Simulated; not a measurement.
## C2HCl2 (charge −1): single-point calculation

System: C2HCl2, charge −1.
Method: RKS wB97M-V/def2-TZVPPD.

The geometry is a minimum found at another level. The geometry comes from this level: PBE0-D4/def2-TZVPD.

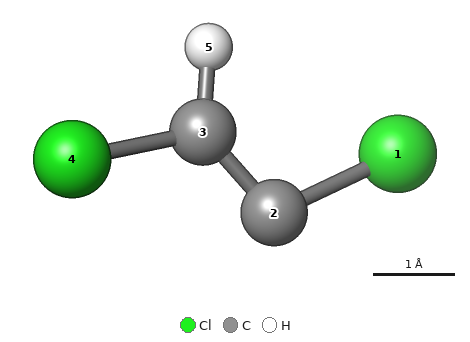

The input geometry (ball-and-stick view, seen at an oblique angle; atoms are numbered from 1 in the order of the input). Bond lengths as drawn: C–C 1.33 Å, C–Cl 1.78 to 1.85 Å and C–H 1.09 Å.

## Input file
```yaml
crystal:
  periodic: [false, false, false]
  atoms:
    - {symbol: Cl, position_ang: [-1.613916, 0.841090, 1.213662]}
    - {symbol: C, position_ang: [-0.953412, 0.151462, -0.365169]}
    - {symbol: C, position_ang: [0.327100, -0.136264, -0.138835]}
    - {symbol: Cl, position_ang: [1.298776, -0.831294, -1.460464]}
    - {symbol: H, position_ang: [0.941441, -0.024985, 0.750816]}
basis:
  gaussian: {orbitals: "def2-TZVPPD.json"}
total_charge: -1
hamiltonian: {xc: {name: wB97M-V}}
```

Launch command:
```bash
dft run in.yaml --threads 2 --pin off --events-out ev --progress --plain --max-ram 4352MiB
```

## Output
```
Functional definition: wB97M-V
  name "wB97M-V"
  cite "Mardirossian & Head-Gordon, J. Chem. Phys. 144, 214110 (2016) doi:10.1063/1.4952647"
  cite "Becke, J. Chem. Phys. 107, 8554 (1997) doi:10.1063/1.475007"
  cite "Vydrov & Van Voorhis, J. Chem. Phys. 133, 244103 (2010) doi:10.1063/1.3521275"
  # Of w^i u^j: cxij and so on, Table III.
  parameter omega = 0.3/bohr
  parameter cx = 0.15
  parameter cx01 = 1.007
  parameter cx10 = 0.259
  parameter css00 = 0.443
  parameter css04 = -1.437
  parameter css10 = -4.535
  parameter css20 = -3.390
  parameter css43 = 4.278
  parameter cos00 = 1.000
  parameter cos10 = 1.358
  parameter cos20 = 2.924
  parameter cos21 = -8.812
  parameter cos60 = -1.390
  parameter cos61 = 9.142
  parameter b = 6.0
  parameter c = 0.01
  gx(w, u) = 1 - cx + cx01*u + cx10*w
  gss(w, u) = css00 + css04*u^4 + css10*w + css20*w^2 + css43*w^4*u^3
  gos(w, u) = cos00 + cos10*w + (cos20 + cos21*u)*w^2 + (cos60 + cos61*u)*w^6
  exchange = spin_sum(e_x_unif_sr(omega)*gx(b97_w, b97_u_x)) + cx*exact_x_sr(omega) + exact_x_lr(omega)
  correlation = spin_sum(e_c_pw_mod_same_spin*gss(b97_w, b97_u_same))
      + integral(e_c_pw_mod_opposite_spin*gos(b97_w_opposite, b97_u_opposite)) + vv10(b, c)
1061 factors; their error is unknown
234 factors; integrals over basis functions are off by at most 3.5e-5 eV
mean field evaluation 1: about -27133.0228 eV, gradient 2.2e1 eV
mean field evaluation 2: about -27133.7446 eV, gradient 1.6e1 eV
mean field evaluation 4: about -27134.3144 eV, gradient 1.3e0 eV
mean field evaluation 8: about -27134.3283 eV, gradient 5.0e-2 eV
mean field evaluation 16: about -27134.3637 eV, gradient 1.2e-4 eV
mean field -27134.36365562 eV, -997.1694720119 hartree, gradient 4.5e-5 eV, S^2 0.000000; 0 other end points of the search recorded, 0 dependent functions left out
reference -27134.36372198 eV, -997.1694744505 hartree; 24, 24 occupied and 169, 169 virtual orbitals, 1061 factors
Total energy: -27134.36372198 eV, -997.1694744505 hartree
```

## Summary

| quantity | value |
| --- | --- |
| outcome | converged |
| total energy | −27134.3637 eV |
| SCF solution under orbital rotations | stable |
| hardware | 2 threads of Arm Neoverse V2, 23 GiB of memory available, shared host |
| wall time | 8 s (CPU time 15 s) |
| peak memory | 0.52 GiB |
